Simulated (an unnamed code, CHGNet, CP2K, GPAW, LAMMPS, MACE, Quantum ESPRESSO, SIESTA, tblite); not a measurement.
# SIESTA runs on free surface of ionic liquid ethylammonium methanesulfonate at 400 K (95 atoms)

How do the settings of SIESTA change the result for free surface of ionic liquid ethylammonium methanesulfonate at 400 K (95 atoms)? A plane-wave run serves as the yardstick.

Calculated with SIESTA 5.4.2; the method is named at each step.

## Step 1: Set-up

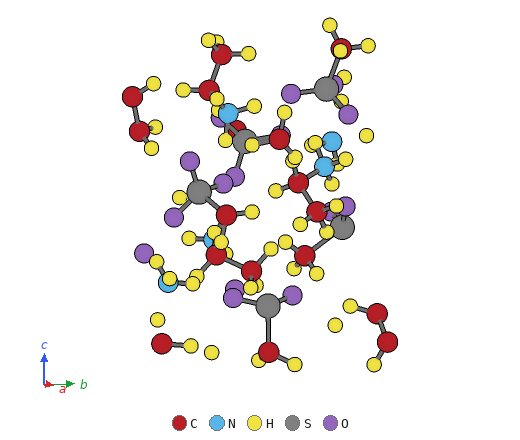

The cell as given, from the side, with the c axis up (carbon red, nitrogen blue, hydrogen yellow, sulfur grey, oxygen purple). Bonds to atoms that aren't drawn are left out. Some periodic images of atoms are drawn too.

The cell holds 95 atoms: 15 C, 5 N, 55 H, 5 S and 15 O. Cell: a = 8.964 Å, b = 8.964 Å, c = 21.783 Å, α = 90.0°, β = 90.0°, γ = 90.0°. 5 ethylammonium, 5 methanesulfonate placed at random, at 1.24 g/cm³, as a film with 10 Å of vacuum; overlaps pushed apart, then 10 ps at 440 K with MMFF94 bonds, angles, torsions, charges and radii (Halgren, J. Comput. Chem. 17, 490 (1996)) in harmonic and 12-6 forms; charges of ions scaled by 0.8. Snapshot after 30 ps at 400 K and fixed volume. Vacuum lies along c.

The yardstick, on the same geometry:

| Property | Result |
| --- | --- |
| method | Kohn-Sham DFT, PBE, SSSP efficiency 1.3.0 pseudopotentials, plane waves (Quantum ESPRESSO 7.5); sssp-pbe-1.3.0-efficiency, cutoffs 60/480 Ry, Γ point |
| r.m.s. force component | 1.21 eV/Å |
| longest force | 6.85 eV/Å |
| gap (highest filled to lowest empty level) | 4.425 eV |
| time | 4.5 min on 4 MPI ranks of Arm Neoverse V2, shared host |
| CPU time | 18 min |

## Step 2: PBE, DZP, shift 0.01 Ry, mesh 500 Ry

Method: Kohn-Sham DFT, PBE, PseudoDojo 0.4.1 norm-conserving pseudopotentials (converted to PSML), numerical atomic orbitals (DZP), diagonalisation.

The .psml files are PseudoDojo norm-conserving potentials that we converted to this format, checked against plane waves on the same files for H, C, O, Si, Ge and Ca alone.

The input, input.fdf:

```
SystemLabel cell
NumberOfAtoms 95
NumberOfSpecies 5
%block ChemicalSpeciesLabel
  1 6 C
  2 7 N
  3 1 H
  4 16 S
  5 8 O
%endblock ChemicalSpeciesLabel
LatticeConstant 1.0 Ang
%block LatticeVectors
  8.96413 0.00000 0.00000
  0.00000 8.96413 0.00000
  0.00000 0.00000 21.78341
%endblock LatticeVectors
PAO.BasisSize DZP
PAO.EnergyShift 0.01 Ry
XC.Functional GGA
XC.Authors PBE
MeshCutoff 500 Ry
%block kgrid_Monkhorst_Pack
  1 0 0 0.0
  0 1 0 0.0
  0 0 1 0.0
%endblock kgrid_Monkhorst_Pack
SolutionMethod diagon
OccupationFunction FD
ElectronicTemperature 580 K
SCF.Mixer.Method Pulay
SCF.Mixer.Weight 0.15
SCF.Mixer.History 8
SCF.Mix Hamiltonian
MaxSCFIterations 300
SCF.DM.Tolerance 1e-04
SCF.H.Tolerance 1.0e-3 eV
WriteForces T
Write.HirshfeldPop T
Write.VoronoiPop T
Write.DM F
Write.H F
XML.Write F
AtomicCoordinatesFormat Fractional
%block AtomicCoordinatesAndAtomicSpecies
  0.93529 0.00427 0.88490 1
  0.81493 0.98161 0.93389 1
  0.86473 0.04589 0.99337 2
  0.03021 0.94622 0.90124 3
  0.89445 0.95273 0.84392 3
  0.96616 0.12735 0.88111 3
  0.79217 0.86674 0.94762 3
  0.70470 0.02968 0.92400 3
  0.97595 0.03089 0.00227 3
  0.80554 0.00600 0.02985 3
  0.84743 0.15763 0.99064 3
  0.47130 0.49071 0.00643 1
  0.41700 0.34520 0.03515 1
  0.26881 0.36127 0.05993 2
  0.56929 0.46825 0.97821 3
  0.37794 0.52866 0.97912 3
  0.49149 0.57322 0.04616 3
  0.48199 0.32413 0.07633 3
  0.42149 0.25780 0.99682 3
  0.19796 0.42852 0.03293 3
  0.26141 0.41262 0.10303 3
  0.20817 0.26458 0.06172 3
  0.61729 0.32992 0.39732 1
  0.63535 0.27110 0.33352 1
  0.55001 0.37198 0.29062 2
  0.65491 0.44269 0.39919 3
  0.50301 0.33024 0.41799 3
  0.68667 0.25864 0.42423 3
  0.60544 0.16208 0.33404 3
  0.75625 0.28281 0.32018 3
  0.43433 0.35141 0.29473 3
  0.56998 0.35651 0.24271 3
  0.56985 0.48405 0.30367 3
  0.68430 0.73945 0.11522 1
  0.58924 0.67574 0.16608 1
  0.49995 0.80838 0.19313 2
  0.77880 0.80804 0.12706 3
  0.74339 0.65444 0.09392 3
  0.62509 0.79460 0.07784 3
  0.65622 0.63834 0.20640 3
  0.51186 0.59064 0.15057 3
  0.44106 0.77922 0.23521 3
  0.42835 0.85520 0.16078 3
  0.58191 0.88641 0.20752 3
  0.21746 0.01172 0.31638 1
  0.14117 0.05745 0.25313 1
  0.06626 0.92477 0.23087 2
  0.29559 0.92194 0.30660 3
  0.27345 0.09461 0.34049 3
  0.13026 0.96701 0.34705 3
  0.21781 0.09614 0.22387 3
  0.05210 0.14493 0.25905 3
  0.01861 0.95774 0.18996 3
  0.97221 0.90392 0.25580 3
  0.12907 0.82339 0.22584 3
  0.15930 0.78654 0.02824 1
[... 35 atom lines left out ...]
  0.53215 0.84170 0.34040 5
  0.71617 0.79088 0.44991 3
  0.88112 0.80614 0.40655 3
  0.75232 0.95321 0.41334 3
%endblock AtomicCoordinatesAndAtomicSpecies
```

Run with:

```sh
> OMP_NUM_THREADS=1 mpirun -np 2 siesta < input.fdf > output.txt
```

The log of the run:

```text
Version         : 5.4.2
reinit: System Name:
reinit: System Label: cell
initatom: Reading input for the pseudopotentials and atomic orbitals ----------
Species number:   1 Atomic number:    6 Label: C
Species number:   2 Atomic number:    7 Label: N
Species number:   3 Atomic number:    1 Label: H
Species number:   4 Atomic number:   16 Label: S
Species number:   5 Atomic number:    8 Label: O
Ground state valence configuration (from tables):   2s02  2p02  3d00  4f00
Ground state valence configuration (from tables):   2s02  2p03  3d00  4f00
Ground state valence configuration (from tables):   1s01  2p00  3d00  4f00
Ground state valence configuration (from tables):   3s02  3p04  3d00  4f00
Ground state valence configuration (from tables):   2s02  2p04  3d00  4f00
---- Processing specs for species: C
GGA--PBE XC_GGA_X_PBE--XC_GGA_C_PBE pb
---- Processing specs for species: N
GGA--PBE XC_GGA_X_PBE--XC_GGA_C_PBE pb
---- Processing specs for species: H
GGA--PBE XC_GGA_X_PBE--XC_GGA_C_PBE pb
---- Processing specs for species: S
GGA--PBE XC_GGA_X_PBE--XC_GGA_C_PBE pb
---- Processing specs for species: O
GGA--PBE XC_GGA_X_PBE--XC_GGA_C_PBE pb
C pseudopotential only contains V_ls up to l=1 -- lmxkb reset.
N pseudopotential only contains V_ls up to l=1 -- lmxkb reset.
H pseudopotential only contains V_ls up to l=1 -- lmxkb reset.
S pseudopotential only contains V_ls up to l=2 -- lmxkb reset.
O pseudopotential only contains V_ls up to l=2 -- lmxkb reset.
Using PAO.SplitTailNorm
%block ChemicalSpeciesLabel
    1    6 C                       # Species index, atomic number, species label
    2    7 N                       # Species index, atomic number, species label
    3    1 H                       # Species index, atomic number, species label
    4   16 S                       # Species index, atomic number, species label
    5    8 O                       # Species index, atomic number, species label
%endblock ChemicalSpeciesLabel
[... lines left out ...]
Total number of electrons:   260.000000
[... lines left out ...]
outcell: Cell volume (Ang**3)        :   1750.4196
Gamma-point calculation with multiply-connected orbital pairs
Gamma-point calculation with multiply-connected orbital pairs
Folding of H and S implicitly performed
Folding of H and S implicitly performed
new_DM -- step:     1
Initializing Density Matrix...
Attempting to read DM from file... Failed...
DM filled with atomic data:
InitMesh: MESH = 128 x 128 x 300 = 4915200
InitMesh: Mesh cutoff (required, used) =   500.000   524.195 Ry
stepf: Fermi-Dirac step function
        iscf     Eharris(eV)        E_KS(eV)     FreeEng(eV)     dDmax    Ef(eV) dHmax(eV)
   scf:    1   -12903.270414   -12947.884481   -12947.884481  1.945772 -5.591685  7.394070
   scf:    2   -12986.592828   -12968.774427   -12968.774427  0.057499 -5.734248  5.092502
   scf:    3   -12983.053731   -12981.481151   -12981.481151  0.117379 -3.766766  1.597092
[...]
scf:   11   -12982.298394   -12982.298395   -12982.298395  0.000093 -3.258753  0.002962
   scf:   12   -12982.298397   -12982.298396   -12982.298396  0.000079 -3.258727  0.000426
SCF Convergence by DM+H criterion
max |DM_out - DM_in|         :     0.0000791805
max |H_out - H_in|      (eV) :     0.0004255615
SCF cycle converged after 12 iterations
Using DM_out to compute the final energy and forces
siesta: E_KS(eV) =           -12982.2984
siesta: E_KS - E_eggbox =    -12982.2984
siesta: Atomic forces (eV/Ang):
     1   -1.356430    1.775931    1.318502
     2    0.265909    0.013650    0.750287
     3   -0.808516   -0.457532   -0.772174
[...]
94    2.155050   -0.534263    0.019322
    95    0.097790    0.642351   -0.336744
----------------------------------------
   Tot    0.013304   -0.005529    0.001668
----------------------------------------
   Max    5.881664
   Res    1.457146    sqrt( Sum f_i^2 / 3N )
----------------------------------------
   Max    5.881664    constrained
Stress tensor Voigt[x,y,z,yz,xz,xy] (kbar):      -33.86      -44.45      -24.37        3.14       -0.98       -0.38
(Free)E + p*V (eV/cell)   -12944.9068
Target enthalpy (eV/cell)   -12982.2984
siesta: Program's energy decomposition (eV):
siesta: Ebs     =     -3458.764532
siesta: Eions   =     20728.008525
siesta: Ena     =      4476.755024
siesta: Ekin    =      8682.543529
siesta: Enl     =     -1259.613193
siesta: DEna    =      -185.223030
siesta: DUscf   =        29.201975
siesta: Ex      =     -3702.149271
siesta: Ec      =      -295.804906
siesta: Exc     =     -3997.954176
siesta: Eharris =    -12982.298397
siesta: Etot    =    -12982.298396
siesta: FreeEng =    -12982.298396
siesta: Final energy (eV):
siesta:  Band Struct. =   -3458.764532
siesta:       Kinetic =    8682.543529
siesta:       Hartree =   40355.671288
siesta:         Exch. =   -3702.149271
siesta:         Corr. =    -295.804906
siesta:   Exch.-corr. =   -3997.954176
siesta:  Ion-electron =  -88379.240925
siesta:       Ion-ion =   30356.681888
siesta:         Total =  -12982.298396
siesta:         Fermi =      -3.258727
siesta: Stress tensor (static) (eV/Ang**3):
siesta:    -0.021134   -0.000235   -0.000613
siesta:    -0.000235   -0.027741    0.001961
siesta:    -0.000613    0.001961   -0.015209
siesta: Cell volume =       1750.419561 Ang**3
siesta: Pressure (static):
siesta:                Solid            Molecule  Units
siesta:           0.00023266          0.00036771  Ry/Bohr**3
siesta:           0.02136149          0.03376178  eV/Ang**3
siesta:          34.22488135         54.09233483  kBar
    Orbital volume contribution        =          25.774855 eV
    (Free)E + p_basis*V_orbitals       =      -12956.523541 eV
    (Free)Eharris+ p_basis*V_orbitals  =      -12956.523542 eV
Hirshfeld Atomic Populations:
Atom #   charge [q] valence [e]  Species
     1    -0.071230    4.071230  C
     2     0.037075    3.962925  C
     3     0.018734    4.981266  N
     4     0.034492    0.965508  H
     5     0.043783    0.956217  H
     6     0.034617    0.965383  H
[...]
12    -0.074786    4.074786  C
[...]
14     0.016283    4.983717  N
[...]
25     0.006701    4.993299  N
[...]
57     0.408004    5.591996  S
    58    -0.220487    6.220487  O
    59    -0.247798    6.247798  O
    60    -0.216581    6.216581  O
[...]
65     0.387480    5.612520  S
[...]
73     0.401923    5.598077  S
[...]
--------------------
 Total     0.000009
Voronoi Atomic Populations:
Atom #   charge [q] valence [e]  Species
[...]
36     0.025726    4.974274  N
[...]
47     0.016920    4.983080  N
[...]
80    -0.052220    4.052220  C
    81     0.523540    5.476460  S
[...]
88    -0.052319    4.052319  C
    89     0.520668    5.479332  S
[...]
91    -0.289649    6.289649  O
    92    -0.353718    6.353718  O
[...]
94     0.010153    0.989847  H
    95     0.009768    0.990232  H
--------------------
 Total     0.000008
```

Banners, paths, timers and routine set-up lines are dropped from the logs unmarked, and long logs keep their key lines alone; longer cuts are marked.

Compared with the plane-wave run:

```yaml
r_m_s_force_component: 1.457 eV/Å
r_m_s_difference_of_force_components: 407.8 meV/Å
longest_difference_of_force_vectors: 1196 meV/Å
force_difference_over_r_m_s_force: 33.71 %
slope_of_forces_against_the_reference_s: 1.169
correlation_of_force_components: 0.9702
spacing_of_highest_filled_and_lowest_empty_level: 5.247 eV
gap_difference: 0.8212 eV
```

This run lies far from the reference in forces at the same functional.

Length of the force difference by element (eV/Å):

| element | atoms | mean | most |
| --- | --- | --- | --- |
| C | 15 | 0.62 | 0.91 |
| H | 55 | 0.69 | 1.2 |
| N | 5 | 0.41 | 0.51 |
| O | 15 | 0.88 | 1.1 |
| S | 5 | 0.33 | 0.42 |

Levels nearest the highest filled one (eV from it): -1.26, -1.14, -1.13, -1.11, -1.08, -1.03, -0.95, -0.85, -0.78, -0.13, -0.09, 0.00, 5.25, 5.67, 6.14, 6.26, 6.33, 6.41, 6.59, 6.63, 6.78, 6.90, 7.01, 7.06.

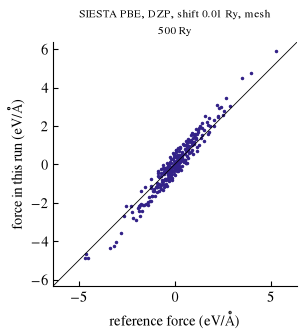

Force components against those of the reference; the line marks equality.

Local excerpt of 11 atoms (numbers count through the whole input) about N25, one of the 5 N atoms; x, y, z are measured from there.

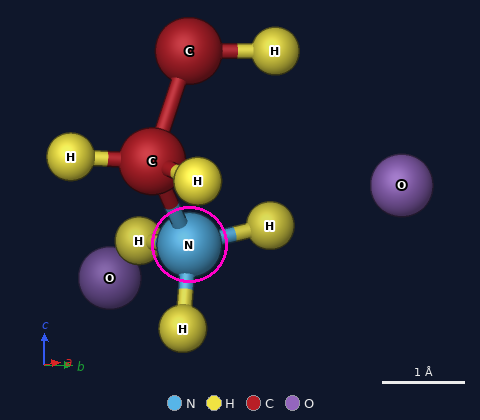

The atoms of the table, within 2.7 Å (arrows a, b, c point along x, y, z); some may hide others; the central atom is ringed.

| atom | x | y | z | distance (Å) | bonds | Hirshfeld charge (e) | Fx | Fy | Fz (eV/Å) |
| --- | --- | --- | --- | --- | --- | --- | --- | --- | --- |
| N25 | 0.00 | 0.00 | 0.00 | 0.00 | 4 | 0.01 | -0.62 | -1.18 | -0.10 |
| H31 | -1.04 | -0.18 | 0.09 | 1.06 | 1 | 0.08 | -0.29 | 0.54 | -0.08 |
| H33 | 0.18 | 1.00 | 0.28 | 1.06 | 1 | 0.09 | 0.33 | -0.05 | -0.11 |
| H32 | 0.18 | -0.14 | -1.04 | 1.07 | 1 | 0.09 | 0.69 | -0.16 | 0.07 |
| C24 | 0.76 | -0.90 | 0.93 | 1.51 | 4 | 0.03 | 1.57 | 4.75 | -0.75 |
| H30 | 1.85 | -0.80 | 0.64 | 2.11 | 1 | 0.04 | -0.35 | -0.33 | -0.02 |
| H29 | 0.50 | -1.88 | 0.95 | 2.16 | 1 | 0.03 | -1.40 | -4.26 | -0.94 |
| C23 | 0.60 | -0.38 | 2.32 | 2.43 | 4 | -0.09 | -1.19 | -0.18 | 0.22 |
| H26 | 0.94 | 0.63 | 2.37 | 2.62 | 1 | 0.01 | 0.78 | 1.64 | 0.27 |
| O74 | -2.66 | 0.22 | -0.27 | 2.68 | 1 | -0.25 | 1.10 | 0.06 | 0.37 |
| O91 | 1.23 | 2.26 | 0.80 | 2.70 | 1 | -0.23 | 0.34 | -4.03 | -0.40 |

Forces lie 34 % from the reference's.

## Step 3: PBE, DZP, shift 0.02 Ry, mesh 500 Ry

Method: Kohn-Sham DFT, PBE, PseudoDojo 0.4.1 norm-conserving pseudopotentials (converted to PSML), numerical atomic orbitals (DZP), diagonalisation.

Changes to input.fdf since step 2:

```diff
@@ -17,3 +17,3 @@
 PAO.BasisSize DZP
-PAO.EnergyShift 0.01 Ry
+PAO.EnergyShift 0.02 Ry
 XC.Functional GGA
```

The log of the run:

```text
Version         : 5.4.2
reinit: System Name:
reinit: System Label: cell
initatom: Reading input for the pseudopotentials and atomic orbitals ----------
Species number:   1 Atomic number:    6 Label: C
Species number:   2 Atomic number:    7 Label: N
Species number:   3 Atomic number:    1 Label: H
Species number:   4 Atomic number:   16 Label: S
Species number:   5 Atomic number:    8 Label: O
Ground state valence configuration (from tables):   2s02  2p02  3d00  4f00
Ground state valence configuration (from tables):   2s02  2p03  3d00  4f00
[... lines left out ...]
SCF Convergence by DM+H criterion
[... lines left out ...]
SCF cycle converged after 12 iterations
[... lines left out ...]
   Max    5.765429
[... lines left out ...]
   Max    5.765429    constrained
Stress tensor Voigt[x,y,z,yz,xz,xy] (kbar):      -19.68      -29.73      -11.59        3.33       -0.26       -0.81
[... lines left out ...]
siesta: FreeEng =    -12975.136103
[... lines left out ...]
siesta:         Fermi =      -2.940526
[... lines left out ...]
siesta:          20.33341979         34.70683865  kBar
[... lines left out ...]
Hirshfeld Atomic Populations:
Atom #   charge [q] valence [e]  Species
     1    -0.042997    4.042997  C
     2     0.056889    3.943111  C
     3     0.062301    4.937699  N
     4     0.025174    0.974826  H
     5     0.034696    0.965304  H
     6     0.023684    0.976316  H
[...]
12    -0.044977    4.044977  C
[...]
14     0.058660    4.941340  N
[...]
25     0.048536    4.951464  N
[...]
57     0.390691    5.609309  S
    58    -0.215291    6.215291  O
    59    -0.243096    6.243096  O
    60    -0.206487    6.206487  O
[...]
65     0.370945    5.629055  S
[...]
73     0.384628    5.615372  S
[...]
--------------------
 Total     0.000002
Voronoi Atomic Populations:
Atom #   charge [q] valence [e]  Species
[...]
36     0.087762    4.912238  N
[...]
47     0.077455    4.922545  N
[...]
80    -0.008870    4.008870  C
    81     0.535971    5.464029  S
[...]
88    -0.009233    4.009233  C
    89     0.532485    5.467515  S
[...]
91    -0.282105    6.282105  O
    92    -0.349981    6.349981  O
[...]
94    -0.006169    1.006169  H
    95    -0.007822    1.007822  H
--------------------
 Total     0.000002
```

Numbers from this run, and their distance from the reference:

```
r.m.s. force component                           : 1.393 eV/Å
r.m.s. difference of force components            : 362.1 meV/Å
longest difference of force vectors              : 1037 meV/Å
force difference over r.m.s. force               : 29.93 %
slope of forces against the reference's          : 1.118
correlation of force components                  : 0.9711
gap (highest filled to lowest empty level) : 5.38 eV
gap difference                                   : 0.9547 eV
```

This run lies far from the reference in forces at the same functional.

Against the first run (34 %), the force difference from the reference is 30 %: tighter orbitals come nearer here, likely by a cancellation of errors.

## Step 4: The ladder

Differences are against the plane-wave reference, forces as r.m.s. over components; share is that over the reference's r.m.s. force, slope the least-squares factor from reference forces to these. Total energies of different programs have different zeros and aren't compared.

| run | Δ force, r.m.s. (meV/Å) | share (%) | slope | Δ gap (eV) | cores | CPU time | memory (GiB) |
| --- | --- | --- | --- | --- | --- | --- | --- |
| reference | - | - | - | - | 4 | 18 min | 4.3 |
| SIESTA PBE, DZP, shift 0.01 Ry, mesh 500 Ry | 408 | 33.7 | 1.169 | 0.821 | 2 | - | - |
| SIESTA PBE, DZP, shift 0.02 Ry, mesh 500 Ry | 362 | 29.9 | 1.118 | 0.955 | 2 | - | - |

CPU time is summed over cores on a shared host, where runs went side by side, so it is rough. Memory under MPI is the largest rank's times the ranks.

## Step 5: Outcome

```json
{"nearest in forces": "SIESTA PBE, DZP, shift 0.02 Ry, mesh 500 Ry, 30 %"}
```

In words: The PBE runs in local orbitals differ by 30 % (SIESTA PBE, DZP, shift 0.02 Ry, mesh 500 Ry) to 34 % (SIESTA PBE, DZP, shift 0.01 Ry, mesh 500 Ry); basis, grid and potentials can all enter. Of the electronic-structure runs, SIESTA PBE, DZP, shift 0.02 Ry, mesh 500 Ry comes nearest, at 30 %. SIESTA PBE, DZP, shift 0.01 Ry, mesh 500 Ry stiffens the forces by a factor of 1.17 while following their directions (correlation 0.970); the slopes of the 2 SIESTA runs lie between 1.12 and 1.17. At the same functional, gaps differ from the reference's 4.43 eV by between +0.82 and +0.95 eV. A likely cause of the wide gaps: compact atomic orbitals describe empty levels worse than filled ones. With short bonds to hydrogen, sets of potentials differ among themselves by several per cent in forces even at converged cutoffs, so the reference isn't exact here either. The network of contacts between molecules at the start is that of the classical potential that made the cell, and needn't be the one that DFT or experiment would give. The reference's PBE has no dispersion term, which matters for the binding between molecules or layers. The electronic-structure runs sample only Γ, in a cell whose shortest periodic width is 9 Å.

[Also dropped from logs without a mark: logging warnings of Python, and SIESTA's first energy breakdown and zero terms.]

[Logs are printed without paths, hosts, clocks, repeated set-up lines and the standing remarks that a program may print on its own settings, such as how far it seeks lower states.]

[Hosts, paths, dates, database ids (printed as entryN), source tags and the programs' standing remarks are cut or masked in the printed files.]

[The MMFF94 radii named for the starting cell were scaled by 0.96; in molecules described by MMFF94, hydrogen bound to N, O or S took a small fixed 12-6 site in their place.]
